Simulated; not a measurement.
## Single-point calculation, with input and output: C₂H₅LiO

The run: single-point calculation of C₂H₅LiO. Method and program: RKS PBE0-D4/def2-TZVPP.

The geometry comes from this level: PBE0-D4/def2-TZVP.

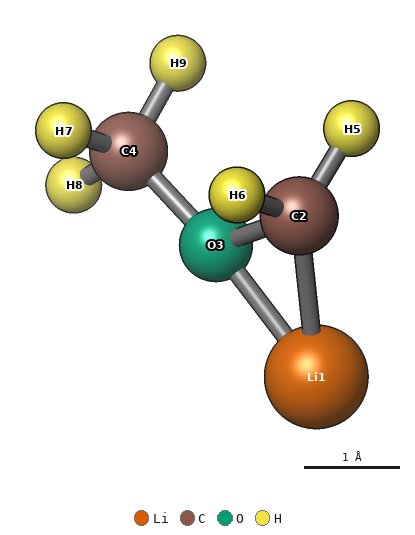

Fig. 1: The structure (ball-and-stick view, seen at a tilt; atoms are numbered from 1 in the order of the input). Sticks mark near contacts.

Key numbers

| quantity | value |
| --- | --- |
| outcome | converged |
| total energy | −4402.3488 eV |
| mean-field energy | −4402.2461 eV |
| dispersion energy | −0.1027 eV |
| SCF solution under orbital rotations | stable |
| HOMO | −4.83 eV |
| LUMO | −0.65 eV |
| hardware | 2 threads of Arm Neoverse V2, 23 GiB of memory available, shared host |
| wall time | 2 s (CPU time 3.9 s) |
| peak memory | 0.31 GiB |

The input
```yaml
crystal:
  periodic: [false, false, false]
  atoms:
    - {symbol: Li, position_ang: [2.373646, -1.114757, -0.853550]}
    - {symbol: C, position_ang: [1.256033, 0.420612, -0.602607]}
    - {symbol: O, position_ang: [0.754871, -0.910586, -0.177387]}
    - {symbol: C, position_ang: [-0.520300, -0.947980, 0.396514]}
    - {symbol: H, position_ang: [0.533905, 0.823460, -1.326394]}
    - {symbol: H, position_ang: [1.240914, 1.071150, 0.283030]}
    - {symbol: H, position_ang: [-0.554951, -0.326769, 1.300175]}
    - {symbol: H, position_ang: [-0.762439, -1.982110, 0.661959]}
    - {symbol: H, position_ang: [-1.271838, -0.571885, -0.308742]}
basis:
  gaussian: {orbitals: def2-TZVPP}
hamiltonian: {xc: pbe0, dispersion: d4}
output: {orbitals: {seedname: orbitals}}
```

Launch command:
```bash
dft run in.yaml --threads 2 --pin off --events-out ev --progress --plain --max-ram 4352MiB
```

Log
```
Functional definition: PBE0
  name "PBE0"
  cite "Adamo & Barone, J. Chem. Phys. 110, 6158 (1999) doi:10.1063/1.478522"
  cite "Perdew, Burke & Ernzerhof, Phys. Rev. Lett. 77, 3865 (1996) doi:10.1103/PhysRevLett.77.3865"
  parent pbe
  parameter a = 0.25
  parameter kappa = 0.804
  parameter beta = 0.06672455060314922
  exchange = (1 - a)*pbe_x(kappa = kappa, mu = beta*pi^2/3) + a*exact_x
  correlation = pbe_c(beta = beta)
951 factors; their error is unknown
mean field evaluation 1: about -4394.1648 eV, gradient 5.9e1 eV
mean field evaluation 2: about -4372.6506 eV, gradient 9.8e1 eV
mean field evaluation 4: about -4402.1547 eV, gradient 6.4e0 eV
mean field evaluation 8: about -4402.2485 eV, gradient 2.1e-1 eV
mean field evaluation 16: about -4402.2461 eV, gradient 4.2e-5 eV
mean field -4402.24605256 eV, -161.7795584820 hartree, gradient 4.2e-5 eV, S^2 0.000000; 0 other end points of the search recorded, 0 dependent functions left out
reference -4402.24609351 eV, -161.7795599869 hartree; 14, 14 occupied and 168, 168 virtual orbitals, 951 factors
Total energy: -4402.34883704 eV, -161.7833357422 hartree
```

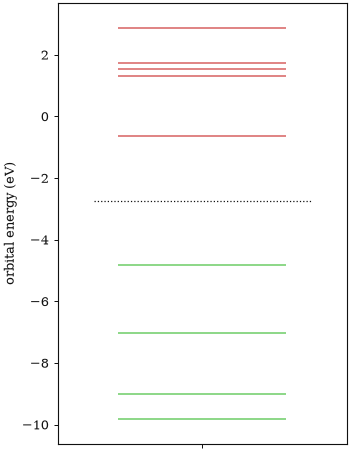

Fig. 2: Orbital energies near the frontier; the dotted line parts filled from empty levels, and levels within 0.02 eV of each other stand side by side. Highest filled −4.83 eV, lowest empty −0.65 eV, 4.18 eV apart.
